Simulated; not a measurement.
**Charge state −1 of V_Sr-S_Cl in SrCl2 (Fm-3m)**

Wanted: the geometry of V_Sr-S_Cl at charge −1 in SrCl2 (Fm-3m), and the states that it brings. We take a cell of 54 host atoms with 1 site emptied and S put on another atom's site.

Method: plane-wave PAW DFT, PBEsol; relaxation and single points of a defect supercell at fixed charge in a uniform background.

## 1. Set-up

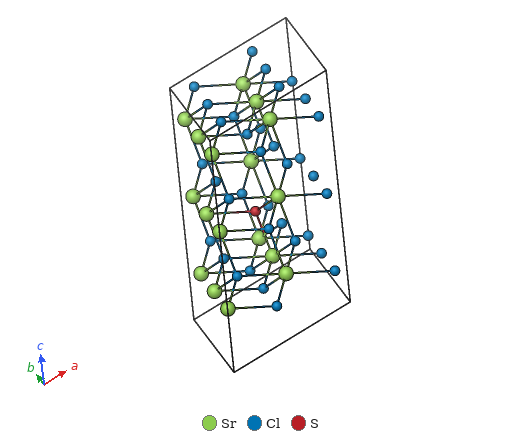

The starting structure, seen slightly off an axis (strontium green, chlorine blue, sulfur red). Bonds to atoms that aren't drawn are left out.

The cell holds 53 atoms: 17 Sr, 35 Cl and 1 S. Cell: a = 9.769 Å, b = 14.653 Å, c = 14.653 Å, α = 60.0°, β = 60.0°, γ = 60.0°. It derives from SrCl2 (space group Fm-3m). Nearest the centre at fractional (0.438, 0.292, 0.625): S5 at 1.50 Å, Cl36 at 2.86 Å, Cl42 at 2.86 Å, Cl18 at 2.86 Å, Cl8 at 3.76 Å, Sr34 at 3.76 Å, Cl32 at 3.76 Å, Sr40 at 3.76 Å. The cell carries charge −1.

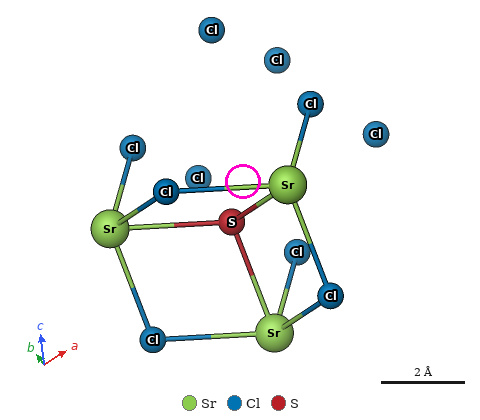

The atoms within 5 Å of the centre. A ring marks the centre wherever it is empty. Bonds to atoms that aren't drawn are left out.

Screening for the image-charge correction: ε∞ = 3.02, ε0 = 7.80, from a response run on this crystal (DFPT, PBEsol) at that run's own cell.

The cell's shortest repeat is 9.8 Å.

## 2. Geometry, PBEsol

Random displacements of about 0.05 Å break the site symmetry at the start, so that the relaxation can reach a distorted minimum if there is one. Forces are taken at one point at (¼, ¼, ¼). The cell holds 1 electron more than the neutral one, with a uniform background that keeps it neutral on the whole.

A first try with fixed occupations did not converge (80 cycles in all, 44 s). This run has a Fermi–Dirac width of 0.01 eV.

File qm1.relax_smeared/input.yaml:

```yaml
crystal:
  lattice:
    - [0.0, 6.90765922, 6.90765922]
    - [10.36148883, 0.0, 10.36148883]
    - [10.36148883, 10.36148883, 0.0]
  atoms:
    - { symbol: Sr, position: [0.0, 0.0, 0.0] }
    - { symbol: Cl, position: [0.375, 0.25, 0.25] }
    - { symbol: Cl, position: [0.125, 0.08333333, 0.08333333] }
    - { symbol: Sr, position: [0.0, 0.0, 0.33333333] }
    - { symbol: S, position: [0.375, 0.25, 0.58333333] }
    - { symbol: Cl, position: [0.125, 0.08333333, 0.41666667] }
    - { symbol: Sr, position: [0.0, 0.0, 0.66666667] }
    - { symbol: Cl, position: [0.375, 0.25, 0.91666667] }
    - { symbol: Cl, position: [0.125, 0.08333333, 0.75] }
    - { symbol: Sr, position: [0.0, 0.33333333, 0.0] }
    - { symbol: Cl, position: [0.375, 0.58333333, 0.25] }
    - { symbol: Cl, position: [0.125, 0.41666667, 0.08333333] }
    - { symbol: Sr, position: [0.0, 0.33333333, 0.33333333] }
    - { symbol: Cl, position: [0.375, 0.58333333, 0.58333333] }
    - { symbol: Cl, position: [0.125, 0.41666667, 0.41666667] }
    - { symbol: Sr, position: [0.0, 0.33333333, 0.66666667] }
    - { symbol: Cl, position: [0.375, 0.58333333, 0.91666667] }
    - { symbol: Cl, position: [0.125, 0.41666667, 0.75] }
    - { symbol: Sr, position: [0.0, 0.66666667, 0.0] }
    - { symbol: Cl, position: [0.375, 0.91666667, 0.25] }
    - { symbol: Cl, position: [0.125, 0.75, 0.08333333] }
    - { symbol: Sr, position: [0.0, 0.66666667, 0.33333333] }
    - { symbol: Cl, position: [0.375, 0.91666667, 0.58333333] }
    - { symbol: Cl, position: [0.125, 0.75, 0.41666667] }
    - { symbol: Sr, position: [0.0, 0.66666667, 0.66666667] }
    - { symbol: Cl, position: [0.375, 0.91666667, 0.91666667] }
    - { symbol: Cl, position: [0.125, 0.75, 0.75] }
    - { symbol: Sr, position: [0.5, 0.0, 0.0] }
    - { symbol: Cl, position: [0.875, 0.25, 0.25] }
    - { symbol: Cl, position: [0.625, 0.08333333, 0.08333333] }
    - { symbol: Sr, position: [0.5, 0.0, 0.33333333] }
    - { symbol: Cl, position: [0.875, 0.25, 0.58333333] }
    - { symbol: Cl, position: [0.625, 0.08333333, 0.41666667] }
    - { symbol: Sr, position: [0.5, 0.0, 0.66666667] }
    - { symbol: Cl, position: [0.875, 0.25, 0.91666667] }
    - { symbol: Cl, position: [0.625, 0.08333333, 0.75] }
    - { symbol: Sr, position: [0.5, 0.33333333, 0.0] }
    - { symbol: Cl, position: [0.875, 0.58333333, 0.25] }
    - { symbol: Cl, position: [0.625, 0.41666667, 0.08333333] }
    - { symbol: Sr, position: [0.5, 0.33333333, 0.33333333] }
    - { symbol: Cl, position: [0.875, 0.58333333, 0.58333333] }
    - { symbol: Cl, position: [0.625, 0.41666667, 0.41666667] }
    - { symbol: Cl, position: [0.875, 0.58333333, 0.91666667] }
    - { symbol: Cl, position: [0.625, 0.41666667, 0.75] }
    - { symbol: Sr, position: [0.5, 0.66666667, 0.0] }
    - { symbol: Cl, position: [0.875, 0.91666667, 0.25] }
    - { symbol: Cl, position: [0.625, 0.75, 0.08333333] }
    - { symbol: Sr, position: [0.5, 0.66666667, 0.33333333] }
    - { symbol: Cl, position: [0.875, 0.91666667, 0.58333333] }
    - { symbol: Cl, position: [0.625, 0.75, 0.41666667] }
    - { symbol: Sr, position: [0.5, 0.66666667, 0.66666667] }
    - { symbol: Cl, position: [0.875, 0.91666667, 0.91666667] }
    - { symbol: Cl, position: [0.625, 0.75, 0.75] }
  host:
    repeats: [2, 3, 3]
    atoms:
      - { symbol: Sr, position: [0.0, 0.0, 0.0] }
      - { symbol: Cl, position: [0.75, 0.75, 0.75] }
      - { symbol: Cl, position: [0.25, 0.25, 0.25] }
total_charge: -1
basis:
  ecutwfc: 420
  xc_grid: 2
hamiltonian:
  xc: pbesol
kpoints:
  mp_grid: { grid: [1, 1, 1], shift: [0.25, 0.25, 0.25] }
scf:
  occupations: { method: fermi_dirac, width: 0.01 }
  max_iter: 80
output:
  forces: true
  charged_corrections:
    epsilon: 3.02
    static_epsilon: 7.8
    defect_position: [0.4375, 0.291667, 0.625]
relax:
  f_tol: 0.02
  max_steps: 80
  random_displacement: { amplitude: 0.05, seed: 4151 }
checkpoint:
  write: "../qm1.relax_smeared.run"
  compress: false
  write_wavefunctions: true
  write_every: 100000
```

Command:

```
$ dft run input.yaml --threads 4 --pin off --max-ram 14131MiB --backend cpu --events-out ev --progress --plain --runs-dir out
```

Numbers of over 12 decimals in the logs are rounded to 6 here.

Output:

```text
[... repeated set-up lines and file paths are left out, and long positions are rounded to six places ...]
Engine: dft, x86_64-unknown-linux-gnu
Pseudopotentials: kind: paw
Pseudopotential: Sr, paw, valence charge 10, recommended cutoff 420 eV (normal), Sr.paw
Pseudopotential: Cl, paw, valence charge 7, recommended cutoff 420 eV (normal), Cl.paw
Pseudopotential: S, paw, valence charge 6, recommended cutoff 420 eV (normal), S.paw
Functional definition: PBEsol
  exchange = pbesol_x
  correlation = pbesol_c
Crystal: 53 atoms, lattice volume = 1483.219 Å³
Basis set: ecut = 420 eV, 29085 PW (Γ), exchange–correlation on 144×200×200 points (8 copies of the dense FFT grid, shifted against one another)
Bands: 264, of which v1, the nominal top of the filled ones, is band 211 counted from 1 (210 counted from 0)
Symmetry: 1 space group operations
k-points: 1
Non-local potential: Sr, projectors of the file, l = 0: 3, l = 1: 2, l = 2: 2
Non-local potential: Cl, projectors of the file, l = 0: 2, l = 1: 2, l = 2: 2
Non-local potential: S, projectors of the file, l = 0: 2, l = 1: 2, l = 2: 2
PAW form: soft (Blöchl's): semilocal exchange-correlation on the pseudo side does not see the compensation charge
PAW frozen core: Sr, regenerated for the run's functional, and the local potential with it (the file was generated under x = pbe(κ = 0.804, μ = 0.219515), c = pbe(β = 0.066725))
PAW frozen core: Cl, regenerated for the run's functional, and the local potential with it (the file was generated under x = pbe(κ = 0.804, μ = 0.219515), c = pbe(β = 0.066725))
PAW frozen core: S, regenerated for the run's functional, and the local potential with it (the file was generated under x = pbe(κ = 0.804, μ = 0.219515), c = pbe(β = 0.066725))
PAW one-centre angular grid: Sr, 110 points (default); XC on 64 Gauss nodes
PAW one-centre angular grid: Cl, 110 points (default); XC on 64 Gauss nodes
PAW one-centre angular grid: S, 110 points (default); XC on 64 Gauss nodes
Initial density: superposition of atomic densities (neutral atoms scaled as one to the charged cell's electrons: chi_scale 0, normalization atom), corrected by the library's trained network
Initial wavefunctions: pseudopotential atomic-orbital guess
Functional: x = pbesol(κ = 0.804, μ = 0.123457), c = pbesol(β = 0.046)
SCF iter   1: F=—  HF=-97500.337367 eV  |F-HF|=—  |Δ(HF+E_count)|=         —  Δρ=9.11e-3  dr2=2.53e0  ethr=1.77e-3  ⟨swp⟩=13.0  Hψ=1602  notcnv=0  defer=9
preconditioner: auto → Resta (q_TF=auto, 2.213 Å⁻¹)  ε∞=3.0  [insulator: Δε(μ)=0.146 eV  Ē_g=13.383 eV  σ=0.010 eV  W_gap=1.00  n_scr=280 (ndim 8)  ℏωp=19.0 eV  f_vac=0.094  D(μ)=0.28/eV (n_scr^D=0)  ε∞_Penn≈3.0]
SCF iter   2: F=—  HF=-97500.602926 eV  |F-HF|=—  |Δ(HF+E_count)|=   2.66e-1  Δρ=1.68e-2  dr2=1.43e1  ethr=5.99e-4  ⟨swp⟩=3.0  Hψ=431  notcnv=0  defer=42  recentre
SCF iter   3: F=—  HF=-97500.126081 eV  |F-HF|=—  |Δ(HF+E_count)|=   4.77e-1  Δρ=6.57e-3  dr2=1.55e0  ethr=5.99e-4  ⟨swp⟩=2.0  Hψ=413  notcnv=0  defer=34
SCF iter   4: F=—  HF=-97499.997426 eV  |F-HF|=—  |Δ(HF+E_count)|=   1.29e-1  Δρ=8.36e-3  dr2=1.46e0  ethr=3.68e-4  ⟨swp⟩=2.0  Hψ=332  notcnv=0  defer=40
SCF iter   5: F=—  HF=-97499.966515 eV  |F-HF|=—  |Δ(HF+E_count)|=   3.09e-2  Δρ=7.44e-3  dr2=1.07e0  ethr=3.46e-4  ⟨swp⟩=3.0  Hψ=306  notcnv=0  defer=44
SCF iter   6: F=—  HF=-97499.934155 eV  |F-HF|=—  |Δ(HF+E_count)|=   3.24e-2  Δρ=4.93e-3  dr2=6.03e-1  ethr=2.54e-4  ⟨swp⟩=1.0  Hψ=219  notcnv=0  defer=45
SCF iter   7: F=—  HF=-97499.888441 eV  |F-HF|=—  |Δ(HF+E_count)|=   4.57e-2  Δρ=2.54e-3  dr2=1.17e-1  ethr=1.43e-4  ⟨swp⟩=2.0  Hψ=226  notcnv=0  defer=45
SCF iter   8: F=—  HF=-97499.881692 eV  |F-HF|=—  |Δ(HF+E_count)|=   6.75e-3  Δρ=2.61e-3  dr2=1.40e-1  ethr=2.78e-5  ⟨swp⟩=2.0  Hψ=421  notcnv=0  defer=45
SCF iter   9: F=—  HF=-97499.896542 eV  |F-HF|=—  |Δ(HF+E_count)|=   1.49e-2  Δρ=3.82e-3  dr2=7.08e-1  ethr=2.78e-5  ⟨swp⟩=2.0  Hψ=335  notcnv=0  defer=45  recentre
SCF iter  10: F=—  HF=-97499.900954 eV  |F-HF|=—  |Δ(HF+E_count)|=   4.41e-3  Δρ=2.35e-3  dr2=2.95e-1  ethr=2.78e-5  ⟨swp⟩=3.0  Hψ=341  notcnv=0  defer=45
SCF iter  11: F=—  HF=-97499.885915 eV  |F-HF|=—  |Δ(HF+E_count)|=   1.50e-2  Δρ=1.99e-3  dr2=1.59e-1  ethr=2.78e-5  ⟨swp⟩=2.0  Hψ=311  notcnv=0  defer=45
SCF iter  12: F=—  HF=-97499.882845 eV  |F-HF|=—  |Δ(HF+E_count)|=   3.07e-3  Δρ=1.86e-3  dr2=1.07e-1  ethr=2.78e-5  ⟨swp⟩=2.0  Hψ=226  notcnv=0  defer=45
SCF iter  13: F=—  HF=-97499.877639 eV  |F-HF|=—  |Δ(HF+E_count)|=   5.21e-3  Δρ=9.32e-4  dr2=2.13e-2  ethr=2.52e-5  ⟨swp⟩=1.0  Hψ=219  notcnv=0  defer=45
SCF iter  14: F=—  HF=-97499.877437 eV  |F-HF|=—  |Δ(HF+E_count)|=   2.02e-4  Δρ=9.95e-4  dr2=1.71e-2  ethr=5.04e-6  ⟨swp⟩=3.0  Hψ=336  notcnv=0  defer=45
SCF iter  15: F=—  HF=-97499.876820 eV  |F-HF|=—  |Δ(HF+E_count)|=   6.17e-4  Δρ=2.55e-4  dr2=9.44e-4  ethr=4.05e-6  ⟨swp⟩=1.0  Hψ=219  notcnv=0  defer=45
SCF iter  16: F=—  HF=-97499.877164 eV  |F-HF|=—  |Δ(HF+E_count)|=   3.44e-4  Δρ=1.38e-4  dr2=3.81e-4  ethr=2.24e-7  ⟨swp⟩=1.0  Hψ=264  notcnv=0  defer=45
SCF iter  17: F=—  HF=-97499.877240 eV  |F-HF|=—  |Δ(HF+E_count)|=   7.60e-5  Δρ=1.01e-4  dr2=1.89e-4  ethr=9.03e-8  ⟨swp⟩=2.0  Hψ=313  notcnv=0  defer=45
SCF iter  18: F=—  HF=-97499.877252 eV  |F-HF|=—  |Δ(HF+E_count)|=   1.23e-5  Δρ=7.04e-5  dr2=9.96e-5  ethr=4.49e-8  ⟨swp⟩=1.0  Hψ=219  notcnv=0  defer=45
SCF iter  19: F=—  HF=-97499.877259 eV  |F-HF|=—  |Δ(HF+E_count)|=   7.30e-6  Δρ=3.26e-5  dr2=4.06e-5  ethr=2.36e-8  ⟨swp⟩=1.0  Hψ=219  notcnv=0  defer=45
SCF iter  20: F=—  HF=-97499.877268 eV  |F-HF|=—  |Δ(HF+E_count)|=   9.06e-6  Δρ=3.59e-5  dr2=3.96e-5  ethr=9.62e-9  ⟨swp⟩=1.0  Hψ=219  notcnv=0  defer=45
SCF iter  21: F=-97499.877268 eV  HF=-97499.877270 eV  |F-HF|=1.54e-6  |Δ(HF+E_count)|=   1.10e-6  Δρ=1.78e-5  dr2=7.52e-6  ethr=2.37e-9  ⟨swp⟩=2.0  Hψ=698  notcnv=0
SCF 1 converged in 21 iterations: F = -97499.877268 eV  dr2 = 7.52e-6
  greatest PAW one-centre occupation: 0.986 electrons in one spin orbital (limit 2), on the Sr atom at site 15 (counted from 0), in its partial waves of l = 0
relax step   1: F+E_penalty+E_count = -97499.87726801 eV  Δ(F+E_penalty+E_count) = +0.000e0 eV  max|allowed force component| = 6.352e-1 eV/Å  Δτ_max = 0.0000 Å  (21 SCF iters, dr2 threshold 1.00e-5 eV, accepted)
[... the SCF cycles and remarks between the steps are left out from here to the last step ...]
relax step   2: F+E_penalty+E_count = -97500.42792802 eV  Δ(F+E_penalty+E_count) = -5.507e-1 eV  max|allowed force component| = 2.708e-1 eV/Å  Δτ_max = 0.1435 Å  (38 SCF iters, dr2 threshold 2.52e-5 eV, accepted)
[...]
relax step   9: F+E_penalty+E_count = -97501.41391712 eV  Δ(F+E_penalty+E_count) = -4.779e-1 eV  max|allowed force component| = 1.258e0 eV/Å  Δτ_max = 0.1950 Å  (5 SCF iters, dr2 threshold 1.00e-4 eV, accepted)
relax step  10: F+E_penalty+E_count = -97501.69035161 eV  Δ(F+E_penalty+E_count) = -2.764e-1 eV  max|allowed force component| = 8.717e-1 eV/Å  Δτ_max = 0.1949 Å  (5 SCF iters, dr2 threshold 1.00e-4 eV, accepted)
relax step  11: F+E_penalty+E_count = -97501.79861301 eV  Δ(F+E_penalty+E_count) = -1.083e-1 eV  max|allowed force component| = 3.140e-1 eV/Å  Δτ_max = 0.0840 Å  (5 SCF iters, dr2 threshold 1.00e-4 eV, accepted)
relax step  12: F+E_penalty+E_count = -97501.84932003 eV  Δ(F+E_penalty+E_count) = -5.071e-2 eV  max|allowed force component| = 2.348e-1 eV/Å  Δτ_max = 0.2000 Å  (6 SCF iters, dr2 threshold 1.28e-5 eV, accepted)
relax step  13: F+E_penalty+E_count = -97501.86530892 eV  Δ(F+E_penalty+E_count) = -1.599e-2 eV  max|allowed force component| = 7.664e-2 eV/Å  Δτ_max = 0.0932 Å  (5 SCF iters, dr2 threshold 7.15e-6 eV, accepted)
relax step  14: F+E_penalty+E_count = -97501.87809637 eV  Δ(F+E_penalty+E_count) = -1.279e-2 eV  max|allowed force component| = 7.699e-2 eV/Å  Δτ_max = 0.2000 Å  (7 SCF iters, dr2 threshold 6.26e-7 eV, accepted)
relax step  15: F+E_penalty+E_count = -97501.89315174 eV  Δ(F+E_penalty+E_count) = -1.506e-2 eV  max|allowed force component| = 2.156e-1 eV/Å  Δτ_max = 0.1842 Å  (7 SCF iters, dr2 threshold 6.32e-7 eV, accepted)
relax step  16: F+E_penalty+E_count = -97501.91743313 eV  Δ(F+E_penalty+E_count) = -2.428e-2 eV  max|allowed force component| = 2.709e-1 eV/Å  Δτ_max = 0.1970 Å  (5 SCF iters, dr2 threshold 4.65e-5 eV, accepted)
relax step  17: F+E_penalty+E_count = -97501.94579456 eV  Δ(F+E_penalty+E_count) = -2.836e-2 eV  max|allowed force component| = 1.748e-1 eV/Å  Δτ_max = 0.1948 Å  (4 SCF iters, dr2 threshold 7.34e-5 eV, accepted)
relax step  18: F+E_penalty+E_count = -97501.96425274 eV  Δ(F+E_penalty+E_count) = -1.846e-2 eV  max|allowed force component| = 1.349e-1 eV/Å  Δτ_max = 0.1955 Å  (5 SCF iters, dr2 threshold 1.27e-5 eV, accepted)
relax step  19: F+E_penalty+E_count = -97501.96832598 eV  Δ(F+E_penalty+E_count) = -4.073e-3 eV  max|allowed force component| = 1.318e-1 eV/Å  Δτ_max = 0.2000 Å  (6 SCF iters, dr2 threshold 7.57e-6 eV, accepted)
relax step  20: F+E_penalty+E_count = -97501.97140876 eV  Δ(F+E_penalty+E_count) = -3.083e-3 eV  max|allowed force component| = 9.224e-2 eV/Å  Δτ_max = 0.0439 Å  (5 SCF iters, dr2 threshold 1.03e-5 eV, accepted)
relax step  21: F+E_penalty+E_count = -97501.97360828 eV  Δ(F+E_penalty+E_count) = -2.200e-3 eV  max|allowed force component| = 8.980e-3 eV/Å  Δτ_max = 0.0205 Å  (4 SCF iters, dr2 threshold 4.17e-6 eV, accepted)
iter 1 solved again at ethr=5.62e-10 eV; its pass at ethr=3.10e-3 eV (dr2=2.37e-6 eV) is discarded
SCF iter   1: F=—  HF=-97501.973595 eV  |F-HF|=—  |Δ(HF+E_count)|=         —  Δρ=1.05e-5  dr2=2.37e-6  ethr=5.62e-10  ⟨swp⟩=1.0  Hψ=734  notcnv=0  defer=47
SCF iter   2: F=—  HF=-97501.973608 eV  |F-HF|=—  |Δ(HF+E_count)|=   1.24e-5  Δρ=6.50e-6  dr2=9.36e-7  ethr=5.62e-10  ⟨swp⟩=2.0  Hψ=324  notcnv=0  defer=47
SCF iter   3: F=-97501.973609 eV  HF=-97501.973609 eV  |F-HF|=2.94e-8  |Δ(HF+E_count)|=   8.60e-7  Δρ=1.64e-6  dr2=8.06e-8  ethr=2.37e-11  ⟨swp⟩=3.0  Hψ=1074  notcnv=0
SCF 22 converged in 3 iterations: F = -97501.973609 eV  dr2 = 8.06e-8
relax step  22: F+E_penalty+E_count = -97501.97360875 eV  Δ(F+E_penalty+E_count) = -4.669e-7 eV  max|allowed force component| = 8.982e-3 eV/Å  Δτ_max = 0.0000 Å  (3 SCF iters, accepted)
NSCF: frozen V_eff on 1 k-points
the band table was solved once a step of the walk had ended and its energy, with any forces and stress, was formed, with the checks that follow a solve (1256 applications of the Hamiltonian). They found nothing against the state; [...]
SCF converged after 3 iterations
Free energy (F): -97501.973609 eV
Harris-Foulkes:  -97501.973609 eV  (|F-HF|=2.94e-8)
Internal energy: -97501.973609 eV  (E = F + TS)
E sigma→0 (E₀):  -97501.973609 eV
Fermi energy:    5.288324 eV
--- Per-component energies (eV) ---
  E_band       = -2556.293047
  E_kinetic    = 9939.448078
  E_local      = -21288.465604  (includes V_loc(G=0)·N_el)
  E_nonlocal   = 4500.401095
  E_hartree    = 6015.407605
  E_xc         = -6750.890104
  E_vxc        = -7117.234933  (∫ρ·V_xc dr)
  E_paw        = -68005.893807  (= ΣΔE_a)
  E_vpaw       = -621.259599  (= ΣTr[D̂ρ^β])
  E_aug_tail   = 0.003258  (compensation charges beyond the density's cutoff)
  E_ewald      = -21917.075108
  E_core_change = 5.090979  (= ΣΔE_core)
  E_smearing   = -0.000000  (= −TS)
  E_closure    = 0.000000  (closes the sum)
  E_deformation_potential = -11.518484  (in the stress; not in F)
  Σ components = -97501.973609   (vs F -97501.973609, Δ=0.00e0)
--- Forces (eV/Å), atoms counted from 1 ---
  atom   1  Sr    -0.00040313    -0.00802457     0.00609347
  atom   2  Cl     0.00434821     0.00434772    -0.00168093
  [... 2 atoms left out ...]
  atom   5  S     -0.00538616    -0.00084153     0.00322972
  [... 2 atoms left out ...]
  atom   8  Cl     0.00478786     0.00007151    -0.00022484
  [... 5 atoms left out ...]
  atom  14  Cl     0.00137197    -0.00084677     0.00365732
  [... 1 atom left out ...]
  atom  16  Sr     0.00657493    -0.00322142    -0.00690799
  [... 1 atom left out ...]
  atom  18  Cl     0.00129775    -0.00103115     0.00380013
  [... 13 atoms left out ...]
  atom  32  Cl    -0.00662203     0.00451248     0.00478245
  [... 1 atom left out ...]
  atom  34  Sr     0.00541049     0.00375020    -0.00034096
  [... 1 atom left out ...]
  atom  36  Cl    -0.00430041     0.00001979    -0.00499719
  [... 3 atoms left out ...]
  atom  40  Sr    -0.00083597    -0.00490146     0.00632267
  [... 1 atom left out ...]
  atom  42  Cl     0.00182835    -0.00147006     0.00140525
  [... 11 atoms left out ...]
  max |Σ_I F_I| component: 8.06e-5 eV/Å
--- Charged-cell corrections in eV (Makov–Payne, q = -1.000 e, ε = 7.800) ---
  F (periodic)     = -97501.973609  (uncorrected; the corrections below are reported, never added to it)
  E_corr1          = +0.226979  (monopole, q²α_M/2εL)
  F Makov-Payne    = -97501.746629  (F + E_corr1; no measured alignment; for a localised charge, not one spread in a band: unchecked)
  no potential alignment in this run, which stands beside a crystal: run the host's input off dft write-host-input, and read the two finished runs by dft place-levels (neither reads a slab, a wire or a sheet, whose cell leaves a vacuum)
--- Band table (eV) ---
  k-point 0: bands = ["-29.8151", "-29.7817", "-29.7582", "-29.7303", [... 256 left out ...] "10.3083", "10.3396", "10.4143", "10.4294"]
--- Relaxed structure (22 steps of the walk, 22 accepted, 0 SCFs on fresh bases) ---
  F+E_penalty+E_count = -97501.97360875 eV   max|allowed force component| = 8.982e-3 eV/Å
  atoms:
    - { symbol: Sr, position: [-0.003695, 0.002372, -0.000862] }
    - { symbol: Cl, position: [0.362240, 0.264148, 0.247686] }
    [... 2 atoms left out ...]
    - { symbol: S, position: [0.375930, 0.255205, 0.578968] }
    [... 2 atoms left out ...]
    - { symbol: Cl, position: [0.367229, 0.249788, 0.927427] }
    [... 5 atoms left out ...]
    - { symbol: Cl, position: [0.368607, 0.595466, 0.579914] }
    [... 1 atom left out ...]
    - { symbol: Sr, position: [-0.022596, 0.332223, 0.688203] }
    [... 1 atom left out ...]
    - { symbol: Cl, position: [0.094723, 0.426469, 0.755538] }
    [... 13 atoms left out ...]
    - { symbol: Cl, position: [0.883061, 0.263308, 0.570003] }
    [... 1 atom left out ...]
    - { symbol: Sr, position: [0.502580, 0.001958, 0.665800] }
    [... 1 atom left out ...]
    - { symbol: Cl, position: [0.620390, 0.085285, 0.746314] }
    [... 3 atoms left out ...]
    - { symbol: Sr, position: [0.530032, 0.330095, 0.323250] }
    [... 1 atom left out ...]
    - { symbol: Cl, position: [0.636171, 0.430166, 0.387572] }
    [... 11 atoms left out ...]
```

Run time: 3.8 min. Hardware: 4 threads of Intel Xeon Platinum 8488C (Sapphire Rapids), shared host; peak memory 2.5 GiB.

(Part 1 of 2 ends here.)

[Logs are printed without paths, hosts, clocks, repeated set-up lines and the standing remarks that a program may print on its own settings, such as how far it seeks lower states.]

[Hosts, paths, dates, database ids (printed as entryN), source tags and the programs' standing remarks are cut or masked in the printed files.]

[A defect's name tells the site on which it was built; relaxed atoms can leave that site.]

[For some hosts the program warned that the k-mesh of the response run may be too coarse for force constants and the static dielectric constant; such warnings are not shown here.]
